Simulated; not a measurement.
# WS₂: one crystal, several gaps

Tungstenite (WS₂) in the hexagonal space group P6₃/mmc; a = 3.180 Å and c = 12.500 Å. Every run used the same cell, in the unnamed code. The cell is the measured one.

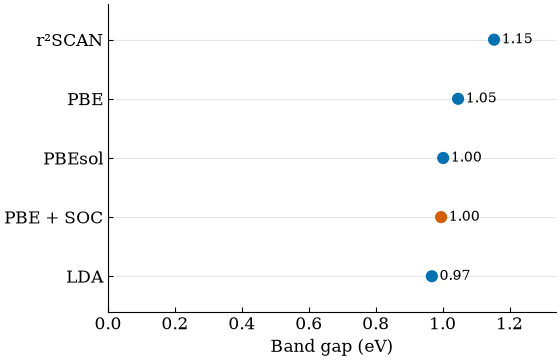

LDA gives the smallest gap, 0.97 eV, and r²SCAN the largest, 1.15 eV. Spin–orbit coupling (SOC) lowers the gap of PBE by 0.05 eV. All place the valence top at Γ and the conduction bottom between Γ and K.

Unless a measurement is named, the values are calculated.

Wall times in the study that this comes from, which may hold more runs than are used here (PBEsol, WS2, 6 atoms), all on 4 threads of AMD EPYC 9R45 (Zen 5), shared host:

| program | run | k-mesh | cutoff | dense mesh | runs | wall time |
| --- | --- | --- | --- | --- | --- | --- |
| unnamed code | SCF | 6×6×2 | 420 eV | – | 1 | 5.8 s |
| unnamed code | relaxation of atoms | 12×12×4 | 420 eV | – | 1 | 3.8 s |
| unnamed code | SCF, dense-mesh levels and bands, from a saved state | 12×12×4 | 420 eV | 18×18×4 | 1 | 3.1 s |
| unnamed code | SCF and states at listed k-points, from a saved state | 12×12×4 | 420 eV | – | 3 | 1.4 to 3.5 s each |
| BoltzTraP2 | BoltzTraP2 interpolation and integration | – | – | 18×18×4 | 1 | 3.5 s |
| unnamed code | relaxation of atoms and states at listed k-points | 9×9×2 | 420 eV | – | 6 | 2.3 to 4.1 s each |
| unnamed code | SCF | 9×9×2 | 420 eV | – | 1 | 0.65 s |
| unnamed code | relaxation of atoms | 9×9×2 | 420 eV | – | 1 | 2.8 s |
| unnamed code | DFPT phonons | 12×12×4 | 420 eV | – | 1 | 75 s |

Each time is that of one step. Some steps read the files of earlier runs, which need not all be listed here.
